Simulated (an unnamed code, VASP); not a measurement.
## Cs2AgBiBr6: VASP beside the unnamed code

One calculation is typed for both programs; each brings its own data sets. How far apart do they land? The cell is taken from a series of VASP runs on this material, whose earlier steps may have relaxed, scaled or displaced it; both programs get it as it stands. Valence electrons are named where the data sets of a main pair hold unlike numbers.

Calculated with the unnamed code; plane waves, with VASP 6.6.1 beside it; band structure at PBE, band structure at r2SCAN and band structure at LDA, spin-orbit coupling.

**1. The structure**

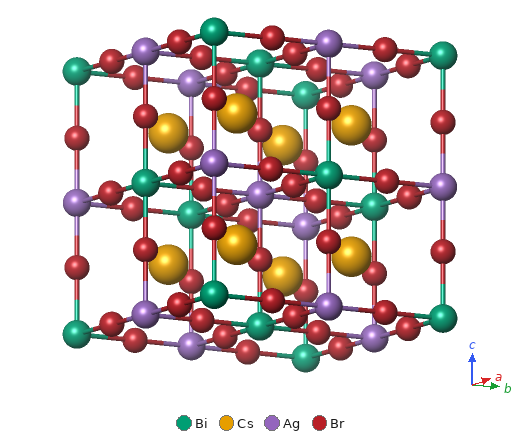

Start, viewed from a free direction; bismuth teal, caesium orange, silver purple, bromine red. This picture shows the conventional cell, with its axes. Some periodic images of atoms are drawn too.

**2. The unnamed code: band structure, PBE**

The unnamed code runs on its default PAW (the set named soft_2) files.

The same path points are solved in both programs, so levels can be compared one by one.

Input file input.yaml:

```yaml
crystal:
  lattice:
    - [0.0, 5.6333, 5.6333]
    - [5.6333, 0.0, 5.6333]
    - [5.6333, 5.6333, 0.0]
  atoms:
    - { symbol: Bi, position: [0.0, 0.0, 0.0] }
    - { symbol: Cs, position: [0.25, 0.25, 0.25] }
    - { symbol: Cs, position: [0.75, 0.75, 0.75] }
    - { symbol: Ag, position: [0.5, 0.5, 0.5] }
    - { symbol: Br, position: [0.7461344694, 0.7461344694, 0.2538655306] }
    - { symbol: Br, position: [0.7461344694, 0.2538655306, 0.7461344694] }
    - { symbol: Br, position: [0.2538655306, 0.7461344694, 0.2538655306] }
    - { symbol: Br, position: [0.2538655306, 0.7461344694, 0.7461344694] }
    - { symbol: Br, position: [0.2538655306, 0.2538655306, 0.7461344694] }
    - { symbol: Br, position: [0.7461344694, 0.2538655306, 0.2538655306] }
hamiltonian:
  xc: pbe
  pseudopotentials: { kind: paw }
kpoints:
  mp_grid: { grid: [4, 4, 4] }
  band_path:
    path:
      - [0.0, 0.0, 0.0]
      - [0.14286, 0.0, 0.14286]
      - [0.35714, 0.0, 0.35714]
      - [0.5, 0.0, 0.5]
      - [0.5, 0.07143, 0.57143]
      - [0.5, 0.17857, 0.67857]
      - [0.5, 0.25, 0.75]
      - [0.44643, 0.30357, 0.75]
      - [0.41071, 0.33929, 0.75]
      - [0.375, 0.375, 0.75]
      - [0.21429, 0.21429, 0.42857]
      - [0.10714, 0.10714, 0.21429]
      - [0.0, 0.0, 0.0]
      - [0.21429, 0.21429, 0.21429]
      - [0.42857, 0.42857, 0.42857]
      - [0.5, 0.5, 0.5]
      - [0.55357, 0.39286, 0.55357]
      - [0.60714, 0.28571, 0.60714]
      - [0.60714, 0.25, 0.64286]
      - [0.57143, 0.25, 0.67857]
      - [0.51786, 0.25, 0.73214]
      - [0.5, 0.28571, 0.71429]
      - [0.5, 0.35714, 0.64286]
      - [0.5, 0.46429, 0.53571]
      - [0.48214, 0.48214, 0.53571]
      - [0.42857, 0.42857, 0.64286]
      - [0.39286, 0.39286, 0.71429]
      - [0.60714, 0.21429, 0.60714]
      - [0.55357, 0.10714, 0.55357]
      - [0.5, 0.0, 0.5]
    npoints: 1
scf:
  occupations: { method: gaussian, width: 0.03 }
  n_extra_bands: 11
output:
  forces: true
  stress: true
  eigenvalues: true
```

The run is started by

```sh
dft run input.yaml --threads 4 --pin off --max-ram 9216MiB --backend cpu --events-out ev --progress --plain --runs-dir out
```

Numbers of over 12 decimals in the logs are rounded to 6 here.

Output:

```text
scf.n_extra_bands = 11 over 47 filled bands (N_el = 94.0): the run solves 58 bands
Engine: dft, aarch64-unknown-linux-gnu
Pseudopotentials: kind: paw
Pseudopotential: Bi, paw, valence charge 15, recommended cutoff 420 eV (normal), Bi.paw
Pseudopotential: Cs, paw, valence charge 9, recommended cutoff 420 eV (normal), Cs.paw
Pseudopotential: Ag, paw, valence charge 19, recommended cutoff 420 eV (normal), Ag.paw
Pseudopotential: Br, paw, valence charge 7, recommended cutoff 420 eV (normal), Br.paw
Functional definition: PBE
  parameter kappa = 0.804
  parameter beta = 0.066725
  exchange = pbe_x(kappa = kappa, mu = beta*pi^2/3)
  correlation = pbe_c(beta = beta)
Crystal: 10 atoms, lattice volume = 357.535 Å³
Basis set: ecut = 420 eV, 6879 PW (Γ), exchange–correlation on 108×108×108 points (8 copies of the dense FFT grid, shifted against one another)
Bands: 58, of which v1, the nominal top of the filled ones, is band 47 counted from 1 (46 counted from 0)
Symmetry: 48 space group operations
Space group: Fm-3m (ITA 225), of the structure as read, at distance tolerance 7.1e-5 Å
k-points: 8 of 64
Non-local potential: Bi, projectors of the file, l = 0: 2, l = 1: 2, l = 2: 2, l = 3: 2
Non-local potential: Cs, projectors of the file, l = 0: 3, l = 1: 2, l = 2: 2, l = 3: 2
Non-local potential: Ag, projectors of the file, l = 0: 3, l = 1: 2, l = 2: 2, l = 3: 1
Non-local potential: Br, projectors of the file, l = 0: 2, l = 1: 2, l = 2: 2
PAW form: soft (Blöchl's): semilocal exchange-correlation on the pseudo side does not see the compensation charge
PAW one-centre angular grid: Bi, 590 points (default); XC on 64 Gauss nodes
PAW one-centre angular grid: Cs, 194 points (default); XC on 64 Gauss nodes
PAW one-centre angular grid: Ag, 590 points (default); XC on 64 Gauss nodes
PAW one-centre angular grid: Br, 110 points (default); XC on 64 Gauss nodes
Initial density: superposition of atomic densities (neutral atoms: chi_scale 0, normalization atom), corrected by the library's trained network
Initial wavefunctions: pseudopotential atomic-orbital guess
Functional: x = pbe(κ = 0.804, μ = 0.219515), c = pbe(β = 0.066725)
SCF iter   1: F=—  HF=-48039.082237 eV  |F-HF|=—  |Δ(HF+E_count)|=         —  Δρ=7.37e-4  dr2=1.41e-3  ethr=1.77e-3  ⟨swp⟩=9.6  Hψ=2204  notcnv=0  defer=8
preconditioner: auto → Resta (q_TF=auto, 2.184 Å⁻¹)  ε∞=3.6  [insulator: Δε(μ)=1.193 eV  Ē_g=10.287 eV  σ=0.030 eV  W_gap=1.00  n_scr=58 (ndim 8)  ℏωp=16.7 eV  f_vac=0.042  D(μ)=0.00/eV (n_scr^D=0)  ε∞_Penn≈3.6]
SCF iter   2: F=—  HF=-48039.088568 eV  |F-HF|=—  |Δ(HF+E_count)|=   6.33e-3  Δρ=3.67e-4  dr2=5.76e-4  ethr=1.50e-6  ⟨swp⟩=3.0  Hψ=1253  notcnv=0  defer=32
SCF iter   3: F=—  HF=-48039.088717 eV  |F-HF|=—  |Δ(HF+E_count)|=   1.49e-4  Δρ=1.21e-4  dr2=5.14e-5  ethr=6.13e-7  ⟨swp⟩=2.0  Hψ=655  notcnv=0  defer=32
SCF iter   4: F=—  HF=-48039.088683 eV  |F-HF|=—  |Δ(HF+E_count)|=   3.42e-5  Δρ=6.00e-5  dr2=1.39e-5  ethr=5.47e-8  ⟨swp⟩=2.0  Hψ=618  notcnv=0  defer=32
SCF iter   5: F=—  HF=-48039.088696 eV  |F-HF|=—  |Δ(HF+E_count)|=   1.34e-5  Δρ=2.21e-5  dr2=1.91e-6  ethr=1.48e-8  ⟨swp⟩=2.0  Hψ=789  notcnv=0  defer=32
SCF iter   6: F=—  HF=-48039.088697 eV  |F-HF|=—  |Δ(HF+E_count)|=   1.11e-6  Δρ=4.91e-6  dr2=1.33e-7  ethr=2.03e-9  ⟨swp⟩=2.0  Hψ=789  notcnv=0  defer=32
SCF iter   7: F=-48039.088697 eV  HF=-48039.088697 eV  |F-HF|=2.17e-8  |Δ(HF+E_count)|=   2.21e-7  Δρ=1.47e-6  dr2=1.18e-8  ethr=1.06e-10  ⟨swp⟩=14.9  Hψ=2537  notcnv=0
SCF 1 converged in 7 iterations: F = -48039.088697 eV  dr2 = 1.18e-8
  greatest PAW one-centre occupation: 1.000 electrons in one spin orbital (limit 2), on the Ag atom at site 3 (counted from 0), in its partial waves of l = 0
NSCF: frozen V_eff on 30 k-points
SCF converged after 7 iterations
Free energy (F): -48039.088697 eV
Harris-Foulkes:  -48039.088697 eV  (|F-HF|=2.17e-8)
Internal energy: -48039.088697 eV  (E = F + TS)
E sigma→0 (E₀):  -48039.088697 eV
Fermi energy:    4.930298 eV
--- Per-component energies (eV) ---
  E_band       = -807.285855
  E_kinetic    = 1914.397676
  E_local      = -8358.958113  (includes V_loc(G=0)·N_el)
  E_nonlocal   = 1128.031481
  E_hartree    = 3287.648076
  E_xc         = -2272.146416
  E_vxc        = -1253.527772  (∫ρ·V_xc dr)
  E_paw        = -38180.787217  (= ΣΔE_a)
  E_vpaw       = -812.522792  (= ΣTr[D̂ρ^β])
  E_aug_tail   = -0.000103  (compensation charges beyond the density's cutoff)
  E_ewald      = -5557.274081
  E_smearing   = -0.000000  (= −TS)
  E_closure    = -0.000000  (closes the sum)
  Σ components = -48039.088697   (vs F -48039.088697, Δ=0.00e0)
--- Forces (eV/Å), atoms counted from 1 ---
  atom   1  Bi     0.00000000    -0.00000000     0.00000000
  atom   2  Cs    -0.00000000    -0.00000000     0.00000000
  atom   3  Cs    -0.00000000     0.00000000    -0.00000000
  atom   4  Ag     0.00000000    -0.00000000     0.00000000
  atom   5  Br     0.00000000     0.00000000     0.08808095
  atom   6  Br    -0.00000000     0.08808095     0.00000000
  atom   7  Br     0.00000000    -0.08808095    -0.00000000
  atom   8  Br     0.08808095     0.00000000    -0.00000000
  atom   9  Br     0.00000000     0.00000000    -0.08808095
  atom  10  Br    -0.08808095    -0.00000000    -0.00000000
  max |Σ_I F_I| component: 3.47e-17 eV/Å
--- Stress (GPa, compression-positive) ---
        1.281617      -0.000000       0.000000
       -0.000000       1.281617       0.000000
       -0.000000       0.000000       1.281617
  P = ⅓ Tr σ = 1.2816 GPa (12.816 kbar)
--- Band table (eV; the first three rows and the last of 8) ---
  k-point 0: bands = [... 43 lower, 3.1275, 3.1275, 3.7264, 3.7264, 6.4907, 6.4907, 6.4907, 7.9652, ... 7 higher]
  k-point 1: bands = [... 43 lower, 2.8385, 3.0287, 3.3182, 3.3182, 6.0111, 7.1789, 7.1789, 8.5249, ... 7 higher]
  k-point 2: bands = [... 43 lower, 2.8146, 2.8581, 3.1195, 3.1195, 5.5358, 7.8494, 7.8494, 9.2902, ... 7 higher]
  k-point 7: bands = [... 43 lower, 2.8755, 2.8755, 3.1057, 4.2286, 6.8983, 7.1588, 7.1588, 9.6728, ... 7 higher]
```

Elapsed: 8.6 s, on 4 threads of Arm Neoverse V1, shared host; peak memory 0.97 GiB; 33 s of CPU time.

In the SCF lines HF is the Harris–Foulkes energy and dr2 the Hartree energy of the density residual, in eV; the loop may stop once dr2 is under the threshold and the program's other checks hold. Hψ counts applications of the Hamiltonian.

**3. VASP: band structure, PBE**

The same cell, functional, mesh and smearing now go to VASP, with its own data sets.

Lines of VASP's logs that name or quote its potential files are left out.

Input file INCAR:

```
SYSTEM = Cs2AgBiBr6
PREC = Accurate
ENCUT = 350
EDIFF = 1E-06
NELM = 100
ISMEAR = 0
SIGMA = 0.03
LREAL = .FALSE.
ALGO = Normal
GGA = PE
NBANDS = 67
LASPH = .TRUE.
LORBIT = 11
LWAVE = .FALSE.
LCHARG = .FALSE.
KPAR = 8
NCORE = 2
```

Input file POSCAR:

```
Cs2AgBiBr6
1.0
    0.0000000000      5.6333000000      5.6333000000
    5.6333000000      0.0000000000      5.6333000000
    5.6333000000      5.6333000000      0.0000000000
Bi Cs Ag Br
1 2 1 6
Direct
    0.0000000000      0.0000000000      0.0000000000
    0.2500000000      0.2500000000      0.2500000000
    0.7500000000      0.7500000000      0.7500000000
    0.5000000000      0.5000000000      0.5000000000
    0.7461344694      0.7461344694      0.2538655306
    0.7461344694      0.2538655306      0.7461344694
    0.2538655306      0.7461344694      0.2538655306
    0.2538655306      0.7461344694      0.7461344694
    0.2538655306      0.2538655306      0.7461344694
    0.7461344694      0.2538655306      0.2538655306
```

Input file KPOINTS:

```
Automatic mesh
0
Gamma
4 4 4
0 0 0
```

Input file KPOINTS_OPT:

```
Line mode
8
Line-mode
Reciprocal
  0.00000000   0.00000000   0.00000000 GAMMA
  0.50000000   0.00000000   0.50000000 X

  0.50000000   0.00000000   0.50000000 X
  0.50000000   0.25000000   0.75000000 W

  0.50000000   0.25000000   0.75000000 W
  0.37500000   0.37500000   0.75000000 K

  0.37500000   0.37500000   0.75000000 K
  0.00000000   0.00000000   0.00000000 GAMMA

  0.00000000   0.00000000   0.00000000 GAMMA
  0.50000000   0.50000000   0.50000000 L

  0.50000000   0.50000000   0.50000000 L
  0.62500000   0.25000000   0.62500000 U

  0.62500000   0.25000000   0.62500000 U
  0.50000000   0.25000000   0.75000000 W

  0.50000000   0.25000000   0.75000000 W
  0.50000000   0.50000000   0.50000000 L

  0.50000000   0.50000000   0.50000000 L
  0.37500000   0.37500000   0.75000000 K

  0.62500000   0.25000000   0.62500000 U
  0.50000000   0.00000000   0.50000000 X
```

The projector-augmented-wave data sets are Bi_d, Cs_sv, Ag and Br (PBE family, release 64).

The run is started by

```sh
mpirun -np 16 vasp_std
```

Output:

```text
[banner, memory and clock lines left out]
running   16 mpi-ranks, on    1 nodes
 distrk:  each k-point on    2 cores,    8 groups
 distr:  one band on    2 cores,    1 groups

 POSCAR found type information on POSCAR BiCsAgBr
 POSCAR found :  4 types and      10 ions
 LDA part: xc-table for (Slater+PW92), standard interpolation
 POSCAR, INCAR and KPOINTS ok, starting setup
 FFT: planning ... GRIDC
 FFT: planning ... GRID_SOFT
 FFT: planning ... GRID
 WAVECAR not read
 entering main loop
       N       E                     dE             d eps       ncg     rms          rms(c)
DAV:   1     0.576079969301E+03    0.57608E+03   -0.29137E+04  1128   0.829E+02
DAV:   2     0.283011031267E+02   -0.54778E+03   -0.52231E+03  1298   0.220E+02
DAV:   3    -0.293916850712E+02   -0.57693E+02   -0.57246E+02  1296   0.856E+01
DAV:   4    -0.308636159926E+02   -0.14719E+01   -0.14688E+01  1293   0.166E+01
DAV:   5    -0.309014189748E+02   -0.37803E-01   -0.37793E-01  1464   0.240E+00    0.831E+00
DAV:   6    -0.295905508048E+02    0.13109E+01   -0.17491E+00  1413   0.731E+00    0.555E+00
DAV:   7    -0.295200407226E+02    0.70510E-01   -0.11006E+00  1344   0.323E+00    0.249E+00
DAV:   8    -0.295243298328E+02   -0.42891E-02   -0.92179E-02  1264   0.128E+00    0.661E-01
DAV:   9    -0.295262512008E+02   -0.19214E-02   -0.86680E-03  1264   0.423E-01    0.135E-01
DAV:  10    -0.295270086280E+02   -0.75743E-03   -0.15092E-03  1296   0.120E-01    0.911E-02
DAV:  11    -0.295273241892E+02   -0.31556E-03   -0.37614E-04  1192   0.720E-02    0.210E-02
DAV:  12    -0.295273290482E+02   -0.48591E-05   -0.27544E-05  1368   0.205E-02    0.126E-02
DAV:  13    -0.295273336797E+02   -0.46314E-05   -0.24979E-05  1208   0.131E-02    0.105E-02
DAV:  14    -0.295273324197E+02    0.12600E-05   -0.41939E-06  1296   0.637E-03    0.218E-03
DAV:  15    -0.295273325028E+02   -0.83158E-07   -0.39473E-07   712   0.212E-03
   1 F= -.29527333E+02 E0= -.29527333E+02  d E =-.322214E-26
 Start KPOINTS_OPT (optional k-point list driver)
k-point batch [1-8\80]
       N       E                     dE             ncg
DAV:   1    -0.495111266144E+01   -0.55617E+04     1128
DAV:   2    -0.427881878207E+04   -0.42739E+04     1290
DAV:   3    -0.473100116112E+04   -0.45218E+03     1280
DAV:   4    -0.474234689838E+04   -0.11346E+02     1280
DAV:   5    -0.474264866857E+04   -0.30177E+00     1525
DAV:   6    -0.474265504159E+04   -0.63730E-02     1320
DAV:   7    -0.474265548005E+04   -0.43846E-03     1648
DAV:   8    -0.474265548354E+04   -0.34830E-05     1120
DAV:   9    -0.474265548376E+04   -0.21816E-06      888
[...]
k-point batch [73-80\80]
       N       E                     dE             ncg
DAV:   1     0.381055807361E+02   -0.10391E+05     1104
DAV:   2    -0.429480861879E+04   -0.43329E+04     1293
DAV:   3    -0.474426178596E+04   -0.44945E+03     1320
DAV:   4    -0.475584035126E+04   -0.11579E+02     1360
DAV:   5    -0.475613713266E+04   -0.29678E+00     1504
DAV:   6    -0.475614420866E+04   -0.70760E-02     1424
DAV:   7    -0.475614465343E+04   -0.44477E-03     1632
DAV:   8    -0.475614465521E+04   -0.17829E-05     1224
DAV:   9    -0.475614465528E+04   -0.64711E-07      960
```

OUTCAR, selected parts (step 3):

```text
ion  position               nearest neighbor table
   1  0.000  0.000  0.000-   5 2.86   6 2.86   7 2.86   8 2.86   9 2.86  10 2.86
   2  0.250  0.250  0.250-
   3  0.750  0.750  0.750-
   4  0.500  0.500  0.500-   5 2.77   6 2.77   7 2.77   8 2.77   9 2.77  10 2.77
   5  0.746  0.746  0.254-   4 2.77   1 2.86
   6  0.746  0.254  0.746-   4 2.77   1 2.86
   7  0.254  0.746  0.254-   4 2.77   1 2.86
   8  0.254  0.746  0.746-   4 2.77   1 2.86
   9  0.254  0.254  0.746-   4 2.77   1 2.86
  10  0.746  0.254  0.254-   4 2.77   1 2.86

  LATTYP: Found a face centered cubic cell.
 ALAT       =    11.2666000000

 Subroutine GETGRP returns: Found 48 space group operations
 (whereof 48 operations were pure point group operations)

The static configuration has the point symmetry O_h .

 Found      8 irreducible k-points:

   k-points           NKPTS =      8   k-points in BZ     NKDIM =      8   number of bands    NBANDS=     67

   dimension x,y,z NGX =    50 NGY =   50 NGZ =   50
   dimension x,y,z NGXF=   100 NGYF=  100 NGZF=  100

   ENCUT  =  350.0 eV  25.72 Ry    5.07 a.u.  12.15 12.15 12.15*2*pi/ulx,y,z

   NELECT =      86.0000    total number of electrons

 k-points in reciprocal lattice and weights: Automatic mesh
   0.00000000  0.00000000  0.00000000       0.016
   0.25000000  0.00000000  0.00000000       0.125
   0.50000000  0.00000000  0.00000000       0.062
   0.25000000  0.25000000  0.00000000       0.094
   0.50000000  0.25000000  0.00000000       0.375
  -0.25000000  0.25000000  0.00000000       0.188
   0.50000000  0.50000000  0.00000000       0.047
  -0.25000000  0.50000000  0.25000000       0.094

 average (electrostatic) potential at core
       1-109.9690       2 -49.1745       3 -49.1745       4 -76.2439       5 -63.6270
       6 -63.6270       7 -63.6270       8 -63.6270       9 -63.6270      10 -63.6270

 E-fermi :   1.5642

 k-point     1 :       0.0000    0.0000    0.0000
  band No.  band energies     occupation
    ...
     39       0.1522      2.00000
     40       0.1522      2.00000
     41       0.1522      2.00000
     42       0.7487      2.00000
     43       0.7487      2.00000
     44       3.5120      0.00000
     45       3.5120      0.00000
     46       3.5120      0.00000
     47       4.9844      0.00000
     48       5.8908      0.00000
    ...

 k-point     2 :       0.2500    0.0000    0.0000
  band No.  band energies     occupation
    ...
     39      -0.1383      2.00000
     40      -0.1383      2.00000
     41       0.0534      2.00000
     42       0.3406      2.00000
     43       0.3406      2.00000
     44       3.0322      0.00000
     45       4.2003      0.00000
     46       4.2003      0.00000
     47       5.5444      0.00000
     48       6.2387      0.00000
    ...

 k-point     3 :       0.5000    0.0000    0.0000
  band No.  band energies     occupation
    ...
     39      -0.1621      2.00000
     40      -0.1621      2.00000
     41      -0.1220      2.00000
     42       0.1419      2.00000
     43       0.1419      2.00000
     44       2.5568      0.00000
     45       4.8706      0.00000
     46       4.8706      0.00000
     47       6.3101      0.00000
     48       6.4252      0.00000
    ...

  Total        2.5583685      2.5583685      2.5583685     -0.0000000     -0.0000000      0.0000000
  in kB       11.4644982     11.4644982     11.4644982     -0.0000000     -0.0000000      0.0000000
  external PRESSURE =      11.4644982 kB  Pullay stress =       0.0000000 kB

  energy-cutoff  :      350.00
  volume of cell :      357.54
      direct lattice vectors                 reciprocal lattice vectors
     0.000000000  5.633300000  5.633300000    -0.088757922  0.088757922  0.088757922
     5.633300000  0.000000000  5.633300000     0.088757922 -0.088757922  0.088757922
     5.633300000  5.633300000  0.000000000     0.088757922  0.088757922 -0.088757922

 POSITION                                       TOTAL-FORCE (eV/Angst)
 -----------------------------------------------------------------------------------
      0.00000      0.00000      0.00000         0.000000      0.000000     -0.000000
      2.81665      2.81665      2.81665         0.000000      0.000000     -0.000000
      8.44995      8.44995      8.44995         0.000000      0.000000      0.000000
      5.63330      5.63330      5.63330         0.000000      0.000000      0.000000
      5.63330      5.63330      8.40640         0.000000      0.000000      0.084697
      5.63330      8.40640      5.63330         0.000000      0.084697      0.000000
      5.63330      2.86020      5.63330         0.000000     -0.084697      0.000000
      8.40640      5.63330      5.63330         0.084697      0.000000      0.000000
      5.63330      5.63330      2.86020         0.000000      0.000000     -0.084697
      2.86020      5.63330      5.63330        -0.084697      0.000000      0.000000
 -----------------------------------------------------------------------------------
    total drift:                                0.000000     -0.000000     -0.000000

  FREE ENERGIE OF THE ION-ELECTRON SYSTEM (eV)
  ---------------------------------------------------
  free  energy   TOTEN  =       -29.5273325028 eV

  energy  without entropy=      -29.5273325028  energy(sigma->0) =      -29.52733250

 total charge
# of ion       s       p       d       tot
------------------------------------------
    1        1.649   0.936   9.975  12.561
    2        1.842   4.714   0.017   6.572
    3        1.842   4.714   0.017   6.572
    4        0.249   0.188   9.312   9.748
    5        1.612   3.241   0.013   4.866
    6        1.612   3.241   0.013   4.866
    7        1.612   3.241   0.013   4.866
    8        1.612   3.241   0.013   4.866
    9        1.612   3.241   0.013   4.866
   10        1.612   3.241   0.013   4.866
--------------------------------------------------
tot         15.255  29.997  19.396  64.648

[... 3 further parts left out ...]
```

The run ends at a pressure of 1.15 GPa, with forces up to 0.085 eV/Å.

(Part 1 of 3 ends here.)

[Lines on the potential files, build, host, timing and source positions are cut from VASP's logs without a mark.]

[Logs are printed without paths, hosts, clocks, repeated set-up lines and the standing remarks that a program may print on its own settings, such as how far it seeks lower states.]

[Hosts, paths, dates, database ids (printed as entryN), source tags and the programs' standing remarks are cut or masked in the printed files.]
